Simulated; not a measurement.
# Band structure of CdTe

CdTe (space group F4̄3m, No. 216), a = 6.480 Å. The bands below were computed with PBE (a plane-wave cutoff of 420 eV and 6 × 6 × 6 k-points). Dots are the computed points. Zero is the top of the valence band.

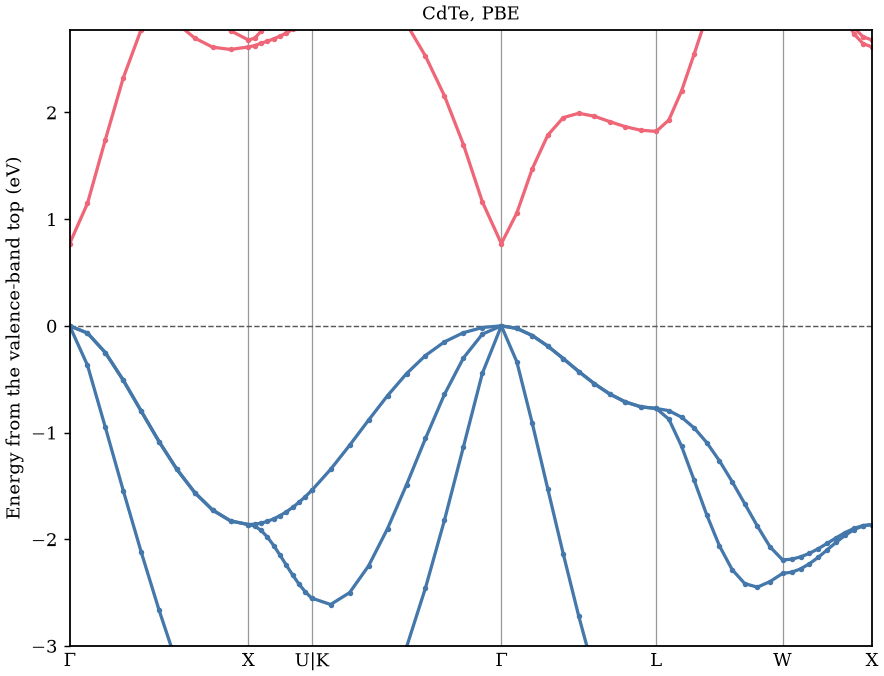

Both band edges lie at Γ on this path. The smallest gap on the path, 0.77 eV, is a vertical one to within 0.01 eV. The run leaves out spin–orbit coupling, which for Te splits and shifts bands noticeably.

Measured cost: 10 s on 1 × NVIDIA H100 80GB HBM3 (shared by up to 6 runs) with 3 threads of AMD EPYC 7R13 (Zen 3), shared host (SCF and bands, PBE, CdTe, 2 atoms, k-mesh 6×6×6, cutoff 420 eV).
